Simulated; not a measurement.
# Geometry relaxation, with input and output: Ni (part 1 of 2)

The run: geometry relaxation of Ni (Fm-3m, 1 atom in the cell). Method and program: DFT r2SCAN, scalar-relativistic, plane waves, PAW, spin-polarised.

The structure was made by swapping elements on the sites of another compound; it need not be a known phase. It belongs to a series of runs on one base structure; here: Pt -> Ni on all its sites, cell and atoms relaxed. Figures and captions count atoms from 1; the log counts them from 0 in places.

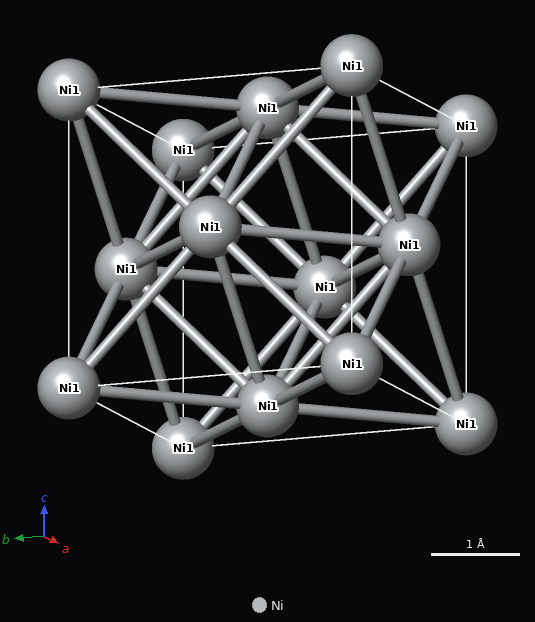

The starting structure (ball-and-stick view of the cell 4 times as large as that of the calculation, set on its symmetry axes, seen at an oblique angle; atoms are numbered from 1 in the order of the input). An atom can appear more than once, as a periodic image. Near neighbours in the periodic cell (some may lie outside the picture): Ni has 12 Ni at 2.46 Å.

Input file
```yaml
crystal:
  lattice:
    - [0.0, 1.7391120607, 1.7391120607]
    - [1.7391120607, 0.0, 1.7391120607]
    - [1.7391120607, 1.7391120607, 0.0]
  atoms:
    - { symbol: Ni, position: [0.0, 0.0, 0.0], spin: 0.88 }
basis:
  ecutwfc: 500
kpoints:
  mp_grid: { grid: [20, 20, 20] }
hamiltonian:
  xc: r2scan
scf:
  occupations: { method: gaussian, width: 0.1 }
output:
  forces: true
  stress: true
  eigenvalues: true
  populations: true
magnetization:
  spin_polarized: true
relax:
  adjacent_minimum: "off"
  f_tol: 0.01
  max_steps: 60
  cell: { stress_tol: 0.1 }
```

Run as:
```bash
dft run input.yaml --threads 1 --pin off --max-ram 2560MiB --backend cpu --events-out ev --progress --plain --runs-dir out
```

The program's output
```
Engine: dft, aarch64-unknown-linux-gnu
Pseudopotentials: kind: paw
Pseudopotential: Ni, paw, valence charge 18, recommended cutoff 500 eV (meta_gga), Ni.paw
Functional definition: r2SCAN
  parameter k0 = 0.174
  parameter k1 = 0.065
  parameter a1 = 4.9479
  exchange = r2scan_x(k0 = k0, k1 = k1, a1 = a1)
  correlation = r2scan_c
Crystal: 1 atoms, lattice volume = 10.520 Å³
Basis set: ecut = 500 eV, 283 PW (Γ), exchange–correlation on 72×72×72 points (64 copies of the dense FFT grid, shifted against one another)
Bands: 14, of which v1, the nominal top of the filled ones, is band 9 counted from 1 (8 counted from 0)
Symmetry: 48 space group operations
Space group: Fm-3m (ITA 225), of the structure as read, at distance tolerance 2.2e-5 Å
Magnetic group: BNS 225.116 (UNI 1618), of the structure as read, at distance tolerance 2.2e-5 Å
k-points: 256 of 8000
Non-local potential: Ni, projectors of the file, l = 0: 3, l = 1: 2, l = 2: 3, l = 3: 1
PAW form: soft (Blöchl's): semilocal exchange-correlation on the pseudo side does not see the compensation charge
PAW frozen core: Ni, regenerated for the run's functional (the file was generated under x = pbe(κ = 0.804, μ = 0.2195149727645171), c = pbe(β = 0.06672455060314922))
PAW one-centre angular grid: Ni, 590 points (default); XC on 160 Gauss nodes
Initial density: superposition of atomic densities (chi_scale 0.1, normalization cell)
Starting moments: Σ|m| = 0.88 μB on 1 of 1 site
Initial wavefunctions: pseudopotential atomic-orbital guess
Functional: x = r2scan, c = r2scan; τ floored in thin density (d = 2e-4 eV/Å³)
iter 1 solved again at ethr=2.65e-3 eV; its pass at ethr=3.10e-3 eV (dr2=4.78e-1 eV) is discarded
SCF iter   1: F=—  HF=-5844.428127 eV  |F-HF|=—  |Δ(HF+E_count)|=         —  Δρ=6.83e-2 (↑1.10e-2 ↓6.83e-2)  dr2=3.06e-1  dr2_τ=5.25e-3  dr2_m=1.17e-1  M=0.895 μB ∫|m|=0.977 μB  β_m=1.00  ethr=2.65e-3  ⟨swp⟩=3.4  Hψ=55951  notcnv=0
Mixer restart at iter 1: flushing history
preconditioner: auto → none  [metal: Δε(μ)=0.005 eV  Ē_g=17.238 eV  σ=0.100 eV  W_gap=0.03  n_scr=0 (ndim 8)  ℏωp=36.2 eV  f_vac=0.000  D(μ)=1.13/eV (n_scr^D=14)]
SCF iter   2: F=—  HF=-5844.304655 eV  |F-HF|=—  |Δ(HF+E_count)|=   1.23e-1  Δρ=2.60e-2 (↑2.19e-2 ↓2.60e-2)  dr2=9.13e-2  dr2_τ=7.33e-4  dr2_m=1.71e-3  M=0.844 μB ∫|m|=0.980 μB  β_m=1.00  ethr=1.70e-3  ⟨swp⟩=4.0  Hψ=17212  notcnv=0  defer=33  κ⁻¹=1.0e0(r=1)
SCF iter   3: F=—  HF=-5844.621356 eV  |F-HF|=—  |Δ(HF+E_count)|=         —  Δρ=1.44e-2 (↑1.38e-2 ↓1.44e-2)  dr2=2.47e-2  dr2_τ=1.84e-4  dr2_m=8.32e-4  M=0.843 μB ∫|m|=0.996 μB  β_m=1.00  ethr=5.07e-4  ⟨swp⟩=2.3  Hψ=13478  notcnv=0  defer=270
Mixer restart at iter 3: flushing history
SCF iter   4: F=—  HF=-5844.890865 eV  |F-HF|=—  |Δ(HF+E_count)|=   2.70e-1  Δρ=1.30e-2 (↑8.87e-3 ↓1.30e-2)  dr2=1.71e-2  dr2_τ=1.68e-4  dr2_m=5.10e-4  M=0.825 μB ∫|m|=0.991 μB  β_m=1.00  ethr=1.37e-4  ⟨swp⟩=2.7  Hψ=13697  notcnv=0  defer=270  κ⁻¹=1.0e0(r=1)
SCF iter   5: F=—  HF=-5845.214886 eV  |F-HF|=—  |Δ(HF+E_count)|=   3.24e-1  Δρ=8.70e-3 (↑4.55e-3 ↓8.70e-3)  dr2=9.40e-3  dr2_τ=6.75e-5  dr2_m=7.54e-4  M=0.786 μB ∫|m|=0.966 μB  β_m=1.00  ethr=9.50e-5  ⟨swp⟩=2.6  Hψ=14747  notcnv=0  defer=270  κ⁻¹=8.5e-2(r=2)
SCF iter   6: F=—  HF=-5845.274290 eV  |F-HF|=—  |Δ(HF+E_count)|=   5.94e-2  Δρ=3.82e-3 (↑2.45e-3 ↓3.82e-3)  dr2=8.86e-4  dr2_τ=3.27e-5  dr2_m=1.42e-4  M=0.753 μB ∫|m|=0.929 μB  β_m=1.00  ethr=5.22e-5  ⟨swp⟩=2.4  Hψ=15882  notcnv=0  defer=278  κ⁻¹=1.7e-2(r=3)
SCF iter   7: F=—  HF=-5845.282726 eV  |F-HF|=—  |Δ(HF+E_count)|=   8.44e-3  Δρ=5.25e-3 (↑1.52e-3 ↓5.25e-3)  dr2=2.86e-3  dr2_τ=3.30e-6  dr2_m=4.08e-4  M=0.766 μB ∫|m|=0.937 μB  β_m=1.00  ethr=4.92e-6  ⟨swp⟩=2.7  Hψ=17242  notcnv=0  defer=296  κ⁻¹=6.2e-3(r=4)
SCF iter   8: F=—  HF=-5845.291572 eV  |F-HF|=—  |Δ(HF+E_count)|=   8.85e-3  Δρ=1.47e-3 (↑5.68e-4 ↓1.47e-3)  dr2=1.38e-4  dr2_τ=7.56e-7  dr2_m=7.73e-5  M=0.757 μB ∫|m|=0.924 μB  β_m=1.00  ethr=4.92e-6  ⟨swp⟩=2.1  Hψ=13073  notcnv=0  defer=286  κ⁻¹=1.0e-3(r=5)
SCF iter   9: F=—  HF=-5845.291859 eV  |F-HF|=—  |Δ(HF+E_count)|=   2.86e-4  Δρ=2.48e-4 (↑2.48e-4 ↓2.45e-4)  dr2=1.36e-5  dr2_τ=3.36e-8  dr2_m=6.15e-7  M=0.755 μB ∫|m|=0.922 μB  β_m=1.00  ethr=7.68e-7  ⟨swp⟩=2.4  Hψ=9923  notcnv=0  defer=286  κ⁻¹=6.6e-5(r=6)
SCF iter  10: F=—  HF=-5845.292292 eV  |F-HF|=—  |Δ(HF+E_count)|=   4.34e-4  Δρ=1.18e-4 (↑8.82e-5 ↓1.18e-4)  dr2=1.61e-7  dr2_τ=9.89e-9  dr2_m=9.20e-7  M=0.753 μB ∫|m|=0.920 μB  β_m=1.00  ethr=7.55e-8  ⟨swp⟩=2.0  Hψ=11903  notcnv=0  defer=285  κ⁻¹=1.2e-5(r=7)
SCF iter  11: F=—  HF=-5845.292319 eV  |F-HF|=—  |Δ(HF+E_count)|=   2.67e-5  Δρ=1.94e-4 (↑7.18e-5 ↓1.94e-4)  dr2=1.14e-6  dr2_τ=6.73e-9  dr2_m=1.62e-6  M=0.753 μB ∫|m|=0.919 μB  β_m=1.00  ethr=8.94e-10  ⟨swp⟩=2.9  Hψ=12192  notcnv=0  defer=285  κ⁻¹=2.6e-7(r=8)
SCF iter  12: F=—  HF=-5845.292397 eV  |F-HF|=—  |Δ(HF+E_count)|=   7.76e-5  Δρ=1.40e-4 (↑2.50e-5 ↓1.40e-4)  dr2=9.78e-7  dr2_τ=2.30e-9  dr2_m=5.93e-7  M=0.752 μB ∫|m|=0.918 μB  β_m=1.00  ethr=8.94e-10  ⟨swp⟩=3.1  Hψ=13771  notcnv=0  defer=285  κ⁻¹=1.3e-7(r=8)
SCF iter  13: F=—  HF=-5845.292418 eV  |F-HF|=—  |Δ(HF+E_count)|=   2.13e-5  Δρ=8.97e-5 (↑2.19e-5 ↓8.97e-5)  dr2=3.12e-7  dr2_τ=1.04e-9  dr2_m=2.75e-7  M=0.751 μB ∫|m|=0.917 μB  β_m=1.00  ethr=8.94e-10  ⟨swp⟩=2.1  Hψ=12017  notcnv=0  defer=285  κ⁻¹=4.9e-8(r=8)
SCF iter  14: F=—  HF=-5845.292438 eV  |F-HF|=—  |Δ(HF+E_count)|=   2.04e-5  Δρ=4.53e-5 (↑8.48e-6 ↓4.53e-5)  dr2=1.64e-7  dr2_τ=1.96e-10  dr2_m=3.83e-8  M=0.751 μB ∫|m|=0.916 μB  β_m=1.00  ethr=8.94e-10  ⟨swp⟩=2.7  Hψ=13469  notcnv=0  defer=285  κ⁻¹=2.4e-8(r=8)
SCF iter  15: F=—  HF=-5845.292441 eV  |F-HF|=—  |Δ(HF+E_count)|=   2.19e-6  Δρ=7.61e-6 (↑1.32e-6 ↓7.61e-6)  dr2=3.78e-9  dr2_τ=9.49e-12  dr2_m=1.42e-9  M=0.750 μB ∫|m|=0.916 μB  β_m=1.00  ethr=8.94e-10  ⟨swp⟩=2.0  Hψ=11836  notcnv=0  defer=285  κ⁻¹=4.5e-8(r=8)
SCF iter  16: F=-5845.292441 eV  HF=-5845.292441 eV  |F-HF|=9.46e-9  |Δ(HF+E_count)|=   7.99e-8  Δρ=1.21e-5 (↑5.70e-6 ↓1.21e-5)  dr2=1.95e-8  dr2_τ=1.91e-11  dr2_m=1.12e-9  M=0.750 μB ∫|m|=0.916 μB  ethr=2.10e-11  ⟨swp⟩=5.6  Hψ=30490  notcnv=0
SCF 1 converged in 16 iterations: F = -5845.292441 eV  dr2 = 1.95e-8
  greatest PAW one-centre occupation: 1.001 electrons in one spin orbital (limit 2), on the Ni atom at site 0 (counted from 0), in its partial waves of l = 1
relax step   1: F+E_penalty+E_count = -5845.29244062 eV  Δ(F+E_penalty+E_count) = +0.000e0 eV  max|allowed force component| = 0.000e0 eV/Å  Δτ_max = 0.0000 Å  P = +0.098 GPa  Ω = 10.520 Å³  (16 SCF iters, dr2 threshold 1.00e-7 eV, accepted)
Initial density: handed on by an earlier stage of this run
Starting moments: Σ|m| = 0.88 μB on 1 of 1 site; this step starts from the density that it was given
Initial wavefunctions: pseudopotential atomic-orbital guess (no wavefunctions were taken with the density)
iter 1 solved again at ethr=3.21e-8 eV; its pass at ethr=3.10e-3 eV (dr2=5.77e-6 eV) is discarded
```

Timing: a run of the r2SCAN cell relaxation behind this took 34 s on one thread of Arm Neoverse V2, with a peak memory of 0.39 GiB. The host was shared with other jobs. The program was a development build.
